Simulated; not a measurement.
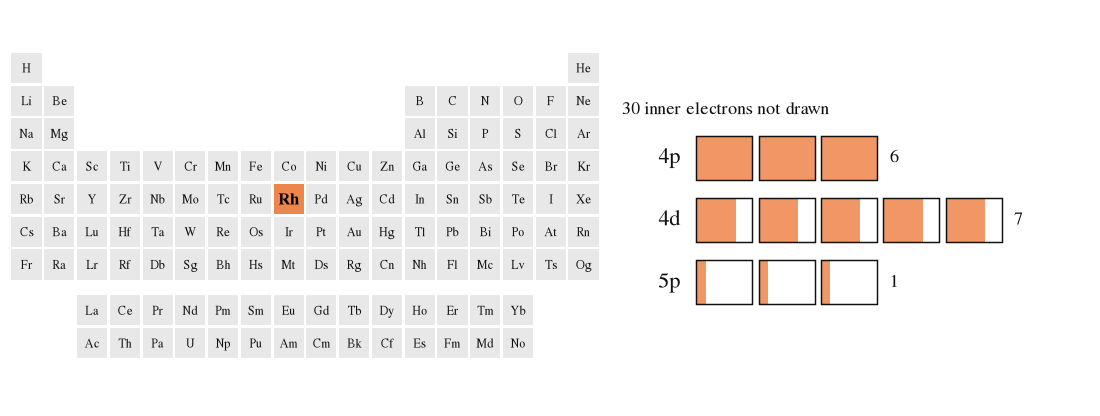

Fig. 1: Left, the place of rhodium in the periodic table; right, the outer shells as the input fills them: a box for each of the 2l + 1 orbitals, shaded by the share of the shell that is filled, with the electron count at the right.

**Atomic calculation for Rh⁺**

Rh⁺ (Z = 45, 44 electrons) in the configuration [Kr] 4d7 5p1 (4d3/2: 4, 4d5/2: 3, 5p1/2: 1). Computed at this level: Dirac Kohn-Sham, BLYP, spin-unpolarised, spherical densities, finite nucleus (the in-house radial solver).

## Summary

- outcome: converged
- total energy: −4784.9412 hartree
- kinetic energy: 4988.6409 hartree
- electron–nucleus energy: −11563.1706 hartree
- Hartree energy: 1928.5214 hartree
- exchange–correlation energy: −138.933026 hartree
- radius at density 0.001 e/bohr³: 4.33 bohr
- SCF iterations: 15
- hardware: 1 CPU thread, shared host

## Input
```
Z 45
configuration [Kr] 4d4 4d3 5p1 5p0
relativity Dirac
functional b88,lyp
spin unpolarised
j_filling energy
nucleus finite rms 4.4945 fm
c 137.035999084
```

Energies in input and log are in hartree, lengths in bohr (the nuclear radius in fm).

## The program's output
```
1s1/2   1   2.0000        -846.79349443
2s1/2   1   2.0000        -123.14757197
2p1/2   1   2.0000        -114.06923198
2p3/2   1   4.0000        -108.75178227
3s1/2   1   2.0000         -22.38960167
3p1/2   1   2.0000         -18.83643966
3p3/2   1   4.0000         -17.92178513
3d3/2   1   4.0000         -11.62655131
3d5/2   1   6.0000         -11.44613322
4s1/2   1   2.0000          -3.49984300
4p1/2   1   2.0000          -2.41630694
4p3/2   1   4.0000          -2.27059136
4d3/2   1   4.0000          -0.66058650
4d5/2   1   3.0000          -0.64450903
5p1/2   1   1.0000          -0.29443955
5p3/2   1   0.0000          -0.28390564
Etot -4784.941248371205
Ekin 4988.640941179421
Encl -11563.170575770913
Eh 1928.5214123152905
Exc -138.9330260950033
err 1.7339813520240388e-09
it 15
```

## Orbitals

```
orbital  occupation  energy (eV)  ⟨r⟩ (bohr)  outer maximum (bohr)
     1s           2     −23042.4     0.03263                0.0212
     2s           2      −3351.0      0.1416                 0.120
  2p1/2           2      −3104.0      0.1203                0.0929
  2p3/2           4      −2959.3      0.1252                0.0970
     3s           2     −609.252      0.3906                 0.352
  3p1/2           2     −512.566      0.3831                 0.338
  3p3/2           4     −487.677      0.3939                 0.348
  3d3/2           4     −316.375      0.3684                 0.290
  3d5/2           6     −311.465      0.3719                 0.292
     4s           2      −95.236      0.9769                 0.880
  4p1/2           2      −65.751       1.054                 0.926
  4p3/2           4      −61.786       1.085                 0.950
  4d3/2           4      −17.975       1.463                  1.12
  4d5/2           3      −17.538       1.481                  1.14
  5p1/2           1       −8.012       3.519                  2.96
  5p3/2           0       −7.725       3.618                  3.05
```

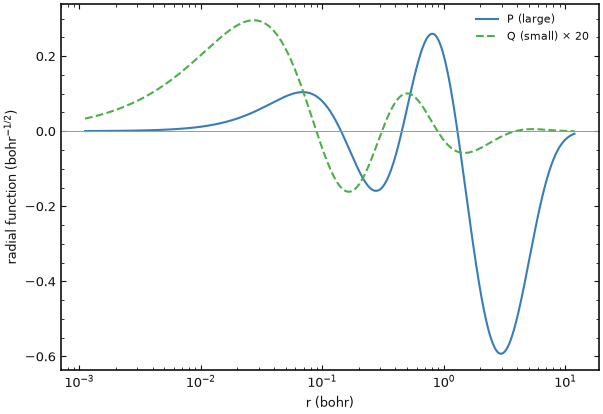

Fig. 2: The large and small radial components of one occupied spinor. It is 5p1/2. The spinor has κ = 1: the large component has l = 1 and 3 radial nodes (r = 0.143, 0.452 and 1.30 bohr), the small one has l = 0. The small component carries 0.0032 % of the norm; ⟨r⟩ = 3.52 bohr and the eigenvalue is −8.01 eV. The nodes of P give n − l − 1 and its extent picks the shell; Q has as many nodes as P for κ < 0 and one more for κ > 0.

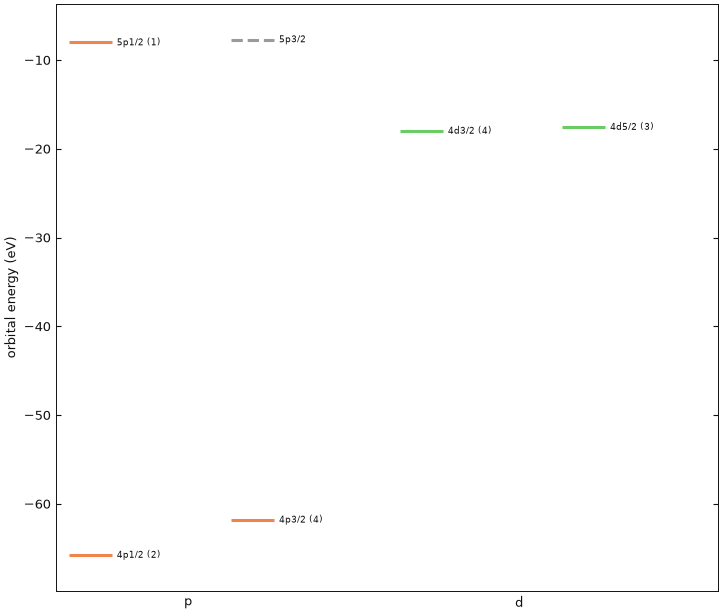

Fig. 3: The outer levels are drawn (occupations in brackets, the lower j at the left of each column, empty levels dashed). The highest occupied level is 5p1/2 at −8.01 eV. From the top down the occupied levels run 5p1/2 (−8.01 eV), 4d5/2 (−17.5 eV), 4d3/2 (−18.0 eV), 4p3/2 (−61.8 eV), 4p1/2 (−65.8 eV). The lowest empty level drawn is 5p3/2 at −7.73 eV. Spin-orbit splittings: 5p 0.287 eV, 4d 0.437 eV, 4p 3.97 eV.

The run behind this needed 0.17 s on one thread (processor not recorded).
